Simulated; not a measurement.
# ScS (Fm-3m): phonons up a ladder of methods, part 2 of 2

Which level is worth its cost for the vibrations of ScS (Fm-3m)?

DFT PBEsol, scalar-relativistic, plane waves, PAW; PAW set soft_1 (the session's first sound run).

So far. Step 3 (Relaxing to small forces for the phonons): The forces vanish by symmetry and the pressure is 0.004 GPa, within the tolerances set. The cell now holds 17.04 Å³/atom.

The database entry behind the starting cell differs from later determinations by our own check (about 0.5 % short, Sc-poor sample), so it need not match the best structure at ambient conditions.

### 4. Phonons at this level, level PBEsol, PAW; PAW set soft 1

Phonons at the base level, against which the other rungs are read.

Contents of input.yaml:

```yaml
crystal:
  lattice:
    - [0.0, 2.5732567241, 2.5732567241]
    - [2.5732567241, 0.0, 2.5732567241]
    - [2.5732567241, 2.5732567241, 0.0]
  atoms:
    - { symbol: Sc, position: [0.5, 0.5, 0.5] }
    - { symbol: S, position: [0.0, 0.0, 0.0] }
kpoints:
  mp_grid: { grid: [16, 16, 16] }
hamiltonian:
  xc: pbesol
  pseudopotentials: { kind: paw, paw: { folder: soft_1 }, xc_functional: pbe }
scf:
  occupations: { method: methfessel_paxton, width: 0.2 }
output:
  eigenvalues: true
phonons:
  method: dfpt
```

Started as:

```sh
dft run input.yaml --threads 4 --pin off --max-ram 16384MiB --backend cpu --events-out ev --progress --plain --runs-dir out
```

Numbers of over 12 decimals in the logs are rounded to 6 here.

What it wrote:

```text
[...]
Crystal: 2 atoms, lattice volume = 34.078 Å³
Basis set: ecut = 420 eV, 645 PW (Γ), exchange–correlation on 50×50×50 points (8 copies of the dense FFT grid, shifted against one another)
Bands: 13, of which v1, the nominal top of the filled ones, is band 9 counted from 1 (8 counted from 0)
Symmetry: 48 space group operations
k-points: 349 of 4096 (irreducible under 8 space group operations, time reversal used)
[...]
SCF iter   1: F=—  HF=-3000.384438 eV  |F-HF|=—  |Δ(HF+E_count)|=         —  Δρ=3.09e-2  dr2=3.94e-1  ethr=3.10e-3  ⟨swp⟩=6.0  Hψ=59451  notcnv=0
[...]
SCF iter   8: F=-3000.282621 eV  HF=-3000.282621 eV  |F-HF|=4.55e-13  |Δ(HF+E_count)|=  1.91e-11  S|Δr|=    0.00e0  Δρ=6.54e-8  dr2=1.89e-12  ethr=1.00e-12  ⟨swp⟩=10.8  Hψ=29421  notcnv=0
the search or the solves at the SCF's close seem to have found levels that the self-consistency loop had missed (the run counts 1). By its estimate they hold under 1e-12 electrons; where the run keeps them, the occupations were computed again with them
SCF 1 converged in 8 iterations: F = -3000.282621 eV  dr2 = 1.89e-12
[...]
DFPT response loops at Γ: preconditioner auto → Kerker (q_TF=auto, 2.430 Å⁻¹) (partly filled bands, converged f_vac=0.000); β = 1.00, the filter's whole step (`scf.mixing.beta` (0.50) is not read by the response loops under this deck's `scf.mixing.preconditioner`; to damp them name `kerker` or `kerker_dos`, under which they read `scf.mixing.beta`, and type it under 1.00, their step now; both keys bind the ground state too); Broyden in place of MSR1
SCF converged after 8 iterations
[...]
Free energy (F): -3000.282621 eV
[...]
Internal energy: -3000.282928 eV  (E = F + TS)
E sigma→0 (E₀):  -3000.282698 eV
Entropy (-TS):   0.000307 eV (0.153 meV/atom)
Fermi energy:    12.437049 eV
[...]
--- Band table (eV; the first three rows and the last of 349) ---
  k-point 0: bands = [... 5 lower, 9.4903, 9.4903, 9.4903, 12.0807, 12.0807, 12.0807, 12.6072, 12.6072, ... 4 higher]
  k-point 1: bands = [... 5 lower, 9.1846, 9.3348, 9.3348, 12.1600, 12.1600, 12.1808, 12.8039, 12.8039, ... 4 higher]
  k-point 2: bands = [... 5 lower, 8.4704, 8.9729, 8.9729, 12.3518, 12.3518, 12.3637, 13.3296, 13.3296, ... 4 higher]
  k-point 348: bands = [... 5 lower, 6.6215, 6.6215, 6.9816, 13.2387, 13.2387, 14.4048, 14.8218, 14.8649, ... 4 higher]
--- Phonons (Γ-DFPT): 2 representative perturbations + reference, on 349 of 4096 k-points (Σ response iterations 6) ---
  k mesh reduced under 8 symmetry operations, with k and −k counted as one. Each operation leaves every solved perturbation unchanged. A smaller set is not used because it would not reduce the number of displacements times k-points to solve
  ASR residual: 4.317e-5 → 0.000e0 eV/Å²; symmetrization residual: 1.563e-6 eV/Å²
  ASR residual per site (eV/Å²): 3.71e-5 4.32e-5
  Γ frequencies (cm⁻¹): 0.00 0.00 0.00 326.14 326.14 326.14
  non-analytic LO–TO correction: not included (Born effective charges unavailable; polar crystals: no LO–TO splitting at Γ)
```

Run time: 11 s. Hardware: 4 threads of Arm Neoverse V2, shared host; peak memory 0.78 GiB.

Reading the cycles: dr2 is the Hartree energy of the density residual (eV), the measure of convergence; HF is the Harris–Foulkes estimate of the energy, which meets the free energy F at convergence.

This step gave:

```
sum-rule residual before enforcement                    : 4.32e-5 eV/Å²
point group                                             : m-3m
highest optical mode at the zone centre (no LO-TO term) : 326.1 cm⁻¹
lowest optical zone-centre mode                         : 326.1 cm⁻¹
```

Patterns of degenerate modes are one choice out of their space. The modes at Γ (shares of kinetic energy by element, %):

```csv
mode,frequency (cm⁻¹),symmetry,Sc %,S %
1,0.0,acoustic,58,42
2,0.0,acoustic,58,42
3,0.0,acoustic,58,42
4,326.1,T1u,42,58
5,326.1,T1u,42,58
6,326.1,T1u,42,58
```

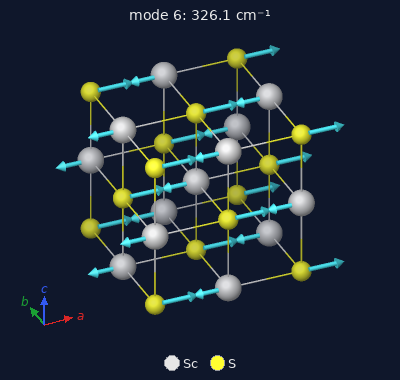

Displacement patterns of mode 6 at Γ; arrows are exaggerated. Some periodic images of atoms are drawn too.

Acoustic zeros apart, the lowest mode solved is real, 326 cm⁻¹.

### 5. Relaxation at the next level

LDA is the simplest rung. It overbinds, so a smaller cell is to be expected. The cell is relaxed at this level first, starting from the base cell; the level goes from PBEsol, PAW; PAW set soft_1 to LDA, PAW; PAW set soft_1.

This step: DFT LDA, scalar-relativistic, plane waves, PAW; PAW set soft_1.

input.yaml, the sections that differ from step 4:

```yaml
hamiltonian:
  xc: lda
  pseudopotentials: { kind: paw, paw: { folder: soft_1 }, xc_functional: pbe }
output:
  forces: true
  stress: true
  eigenvalues: true
relax:
  adjacent_minimum: "off"
  f_tol: 0.001
  max_steps: 60
  cell: { stress_tol: 0.01 }
# crystal, kpoints, scf: as in step 4
# phonons: removed
```

What it wrote:

```text
[...]
Crystal: 2 atoms, lattice volume = 34.078 Å³
Basis set: ecut = 420 eV, 645 PW (Γ)
Bands: 13, of which v1, the nominal top of the filled ones, is band 9 counted from 1 (8 counted from 0)
Symmetry: 48 space group operations
[...]
k-points: 145 of 4096
[...]
k-point 144: bands = [... 5 lower, 6.8331, 6.8331, 7.1651, 13.4635, 13.4635, 14.6724, 15.0827, 15.1585, ... 4 higher]
--- Relaxed structure (4 steps of the walk, 4 accepted, 1 SCFs on fresh bases) ---
[...]
cell:  # Å, volume = 33.1207 Å³
    - [0, 2.548921, 2.548921]
    - [2.548921, 0, 2.548921]
    - [2.548921, 2.548921, 0]
  atoms:
    - { symbol: Sc, position: [0.500000, 0.500000, 0.500000] }
    - { symbol: S, position: [0, 0, 0] }
[key lines of the parts left out:]
SCF converged after 6 iterations
Free energy (F): -2962.714815 eV
Fermi energy:    12.631568 eV
P = ⅓ Tr σ = -0.0051 GPa (-0.051 kbar)
```

Elapsed: 4.6 s, on 4 threads; peak memory 0.39 GiB; 17 s of CPU time.

Step by step:

```csv
step,energy less that of the first step (eV),largest force component (eV/Å),pressure (GPa),volume (Å³)
1,0.0000,0.0000,-3.19,34.08
2,-0.0099,0.0000,0.31,33.04
3,-0.0100,0.0000,-0.01,33.12
4,-0.0100,0.0000,0.00,33.12
5*,-0.0098,0.0000,-0.01,33.12
```

Relaxation steps marked * repeat the geometry before them on a plane-wave basis chosen anew for their cell, so energy and pressure can jump there.

Forces are held to the 48 operations that the run works with; a distortion that breaks them can't arise in this run.

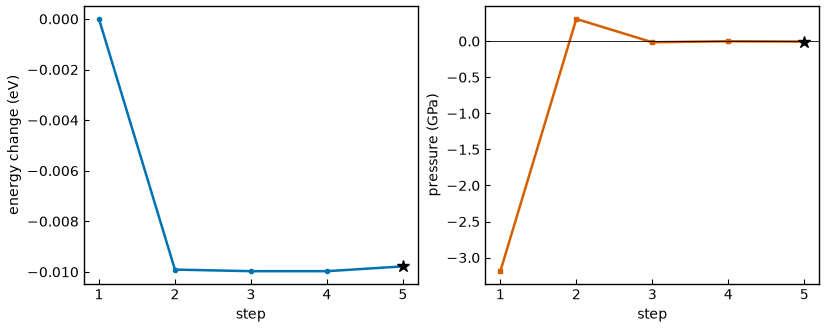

Energy and pressure along the relaxation. Stars mark steps on a basis chosen anew.

```csv
"conventional cell, symmetrised",before,after,change
a (Å),5.147,5.098,-0.9 %
b (Å),5.147,5.098,-0.9 %
c (Å),5.147,5.098,-0.9 %
volume (Å³/atom),17.04,16.56,-2.8 %
```

Final coordinates:

```xyz
2
Lattice="0.0000 2.5489 2.5489 2.5489 0.0000 2.5489 2.5489 2.5489 0.0000" Properties=species:S:1:pos:R:3 pbc="T T T"
Sc    2.5489    2.5489    2.5489
S     0.0000    0.0000    0.0000
```

This step gave:

```yaml
pressure: -0.005063 GPa
volume_per_atom: 16.56 Å³
```

The volume is 16.56 Å³/atom, -2.8 % against the base level.

### 6. Phonons at this level, level LDA, PAW; PAW set soft 1

Phonons at this level's own cell.

input.yaml, the sections that differ from step 5:

```yaml
crystal:
  lattice:
    - [0.0, 2.5489205918, 2.5489205918]
    - [2.5489205918, 0.0, 2.5489205918]
    - [2.5489205918, 2.5489205918, 0.0]
  atoms:
    - { symbol: Sc, position: [0.5, 0.5, 0.5] }
    - { symbol: S, position: [0.0, 0.0, 0.0] }
output:
  eigenvalues: true
phonons:
  method: dfpt
# kpoints, hamiltonian, scf: as in step 5
# relax: removed
```

What it wrote:

```text
[...]
Crystal: 2 atoms, lattice volume = 33.121 Å³
Basis set: ecut = 420 eV, 645 PW (Γ), exchange–correlation on 50×50×50 points (8 copies of the dense FFT grid, shifted against one another)
Bands: 13, of which v1, the nominal top of the filled ones, is band 9 counted from 1 (8 counted from 0)
Symmetry: 48 space group operations
k-points: 349 of 4096 (irreducible under 8 space group operations, time reversal used)
[...]
k-point 2: bands = [... 5 lower, 8.7169, 9.2099, 9.2099, 12.5233, 12.5233, 12.5565, 13.5557, 13.5557, ... 4 higher]
  k-point 348: bands = [... 5 lower, 6.8331, 6.8331, 7.1651, 13.4635, 13.4635, 14.6724, 15.0827, 15.1585, ... 4 higher]
[...]
ASR residual: 8.699e-5 → 0.000e0 eV/Å²; symmetrization residual: 1.090e-6 eV/Å²
  ASR residual per site (eV/Å²): 8.70e-5 6.86e-6
  Γ frequencies (cm⁻¹): 0.00 0.00 0.00 338.31 338.31 338.31
[...]
[key lines of the parts left out:]
SCF converged after 8 iterations
Free energy (F): -2962.714815 eV
Fermi energy:    12.631567 eV
```

It took 11 s on 4 threads; peak memory 0.75 GiB; 40 s of CPU time.

Numbers from this step:

* sum-rule residual before enforcement: 8.70e-5 eV/Å²
* highest optical mode at the zone centre (no LO-TO term): 338.3 cm⁻¹
* lowest optical zone-centre mode: 338.3 cm⁻¹

Patterns of degenerate modes are one choice out of their space. Modes at Γ, with each element's share of the kinetic energy:

```csv
mode,frequency (cm⁻¹),symmetry,Sc %,S %
1,0.0,acoustic,58,42
2,0.0,acoustic,58,42
3,0.0,acoustic,58,42
4,338.3,T1u,42,58
5,338.3,T1u,42,58
6,338.3,T1u,42,58
```

The highest optical mode at the zone centre (no LO-TO term) is 338.3 cm⁻¹, +12.2 cm⁻¹ against the base run, at a volume -2.8 % from the base.

### 7. Outcome

```
highest optical mode at the zone centre (no LO-TO term), PBEsol, PAW; PAW set soft_1 : 326 cm⁻¹
highest optical mode at the zone centre (no LO-TO term), LDA, PAW; PAW set soft_1    : 338 cm⁻¹
```

Across the rungs the highest optical mode at the zone centre (no LO-TO term) spans 326 cm⁻¹ (PBEsol, PAW; PAW set soft_1) to 338 cm⁻¹ (LDA, PAW; PAW set soft_1), a spread of 3.7 % of the base value, while the cell spans 16.56 (LDA, PAW; PAW set soft_1) to 17.04 Å³/atom (PBEsol, PAW; PAW set soft_1). The phonon runs cost from 40 s (LDA, PAW; PAW set soft_1) to 41 s (PBEsol, PAW; PAW set soft_1) of CPU time. With no gap, or one that is small against the smearing, the frequencies hang on the k mesh and the smearing, most of all near Kohn anomalies. The phonon runs are without spin polarisation, although the cell has an odd electron count. The PAW files were made for PBE and serve the other functionals too. These are harmonic frequencies at zero temperature: anharmonic shifts, linewidths and thermal expansion are left out.

[Logs are printed without paths, hosts, clocks, repeated set-up lines and the standing remarks that a program may print on its own settings, such as how far it seeks lower states.]

[Hosts, paths, dates, database ids (printed as entryN), source tags and the programs' standing remarks are cut or masked in the printed files.]
